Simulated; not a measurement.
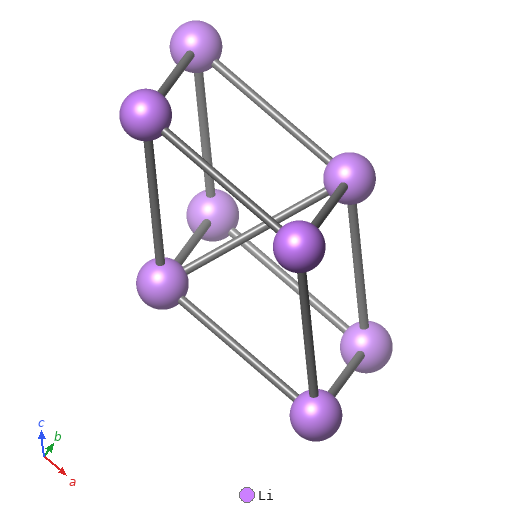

System: Li, space group Im-3m (No. 229). The picture shows the cell.

Input of the run:
```
crystal:
  lattice:
    - [-1.7187322429, 1.7187322429, 1.7187322429]
    - [1.7187322429, -1.7187322429, 1.7187322429]
    - [1.7187322429, 1.7187322429, -1.7187322429]
  atoms:
    - { symbol: Li, position: [0.0, 0.0, 0.0] }
basis:
  ecutwfc: 420
kpoints:
  mp_grid: { grid: [24, 24, 24] }
hamiltonian:
  xc: pbe
scf:
  occupations: { method: fermi_dirac, width: 0.15 }
output:
  forces: true
  stress: true
  eigenvalues: true
elastic:
  mode: relaxed_ion
  amplitude: 0.005
```

Launched with:
```bash
dft run input.yaml --threads 1 --pin off --max-ram 2560MiB --backend cpu --events-out ev --progress --plain --runs-dir out
```

Method: elastic stress-strain coefficients at zero temperature from small strains of the given cell, Voigt order xx yy zz yz xz xy, Cartesian axes of the cell vectors; plane waves with PAW datasets, Γ-centred k mesh. Level: PBE, no spin polarisation.

- wave cutoff: 420 eV
- k mesh: 24×24×24
- occupations: Fermi–Dirac
- smearing width: 0.15 eV
- ions: relaxed
- strain amplitude: 0.005

What does the calculation give for the sound velocities against the direction of travel in the xy, xz and yz planes, from the elastic constants and the density?

Along x the longitudinal wave runs at 5.12 km/s and the transverse ones at 4.44 and 4.44 km/s, the same along y and z; along x + y they run at 6.67, 4.44 and 1.22 km/s (density 0.567 g/cm³). Over all directions E runs from 2.5 to 26.4 GPa, a ratio of 11, a strong anisotropy; the crystal is close to a mechanical instability, so the softest values aren't well resolved. E is 2.5 GPa along x, y and z alike, and 26.4 GPa along the body diagonal x + y + z. The Hill averages are K = 13.8 GPa and G = 4.5 GPa, Poisson's ratio 0.35; K/G = 3.07.

Stiffness matrix C (GPa), Voigt order:
```tsv
	xx	yy	zz	yz	xz	xy
xx	14.9	13.2	13.2	0.0	0.0	0.0
yy	13.2	14.9	13.2	0.0	0.0	0.0
zz	13.2	13.2	14.9	0.0	0.0	0.0
yz	0.0	0.0	0.0	11.2	0.0	0.0
xz	0.0	0.0	0.0	0.0	11.2	0.0
xy	0.0	0.0	0.0	0.0	0.0	11.2
```

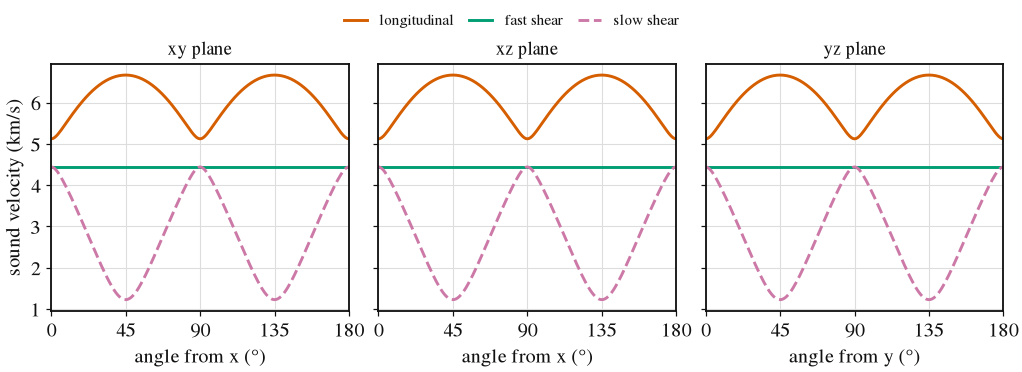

Limits of the calculation: metal sensitive to the k mesh.

Time and hardware: the PBE elastic-constant run behind this took 95 s of wall time on one thread of Arm Neoverse V1, with a peak memory of 0.6 GiB. The host was shared, and the program was a development build.
